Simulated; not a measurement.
This input was run:

```
crystal:
  lattice:
    - [6.0897390538, 0.0, 0.0]
    - [-3.0448695269, 5.273868723, 0.0]
    - [0.0, 0.0, 5.3970095088]
  atoms:
    - { symbol: Ca, position: [0.3333333333, 0.6666666667, 0.5] }
    - { symbol: Ca, position: [0.6666666667, 0.3333333333, 0.5] }
    - { symbol: Mg, position: [0.6940767298, 0.0, 0.0] }
    - { symbol: Mg, position: [0.0, 0.6940767298, 0.0] }
    - { symbol: Mg, position: [0.3059232702, 0.3059232702, 0.0] }
    - { symbol: Mg, position: [0.0, 0.0, 0.5] }
basis:
  ecutwfc: 500
kpoints:
  mp_grid: { grid: [9, 9, 6] }
  band_path:
    path:
      - [[0.0, 0.0, 0.0], [0.5, 0.0, 0.0], [0.33333333, 0.33333333, 0.0], [0.0, 0.0, 0.0], [0.0, 0.0, 0.5], [0.5, 0.0, 0.5], [0.33333333, 0.33333333, 0.5], [0.0, 0.0, 0.5]]
      - [[0.5, 0.0, 0.5], [0.5, 0.0, 0.0]]
      - [[0.33333333, 0.33333333, 0.5], [0.33333333, 0.33333333, 0.0]]
    npoints: 14
hamiltonian:
  xc: r2scan
scf:
  occupations: { method: gaussian, width: 0.1 }
output:
  forces: true
  stress: true
  eigenvalues: true
  populations: true
  dos: { projected: true, de: 0.02, nscf_kmesh: { grid: [14, 14, 9] } }
  bader: true
```

What does the calculation give for the electronic structure? The path is Γ–M–K–Γ–A–L–H–A|L–M|H–K.

A metal: bands cross the Fermi level along this path. The last band that the electron count would fill rises to 0.55 eV above the Fermi level between M and K, leaving holes there, and the next band dips to 0.40 eV below it between L and H, holding electrons: an overlap of 0.95 eV. At M the nearest levels lie 0.40 eV below and 0.42 eV above the Fermi level.

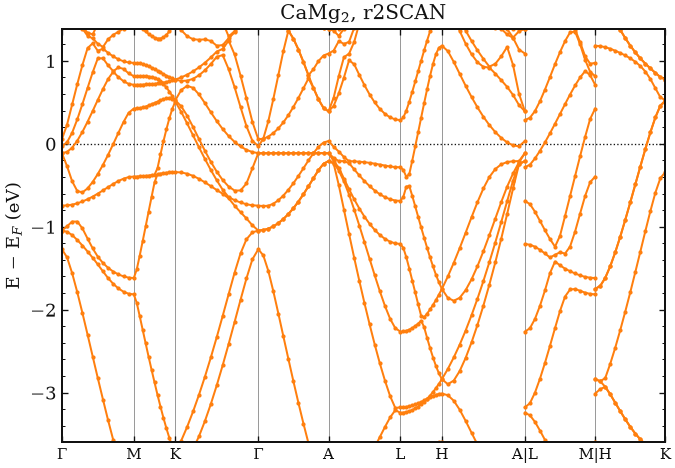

Band structure. Energies are counted from the Fermi level.

Time and hardware: the r2SCAN single point behind this (6 atoms in its input) took 3.2 min (wall time) on one thread (processor not recorded). The program was a development build.
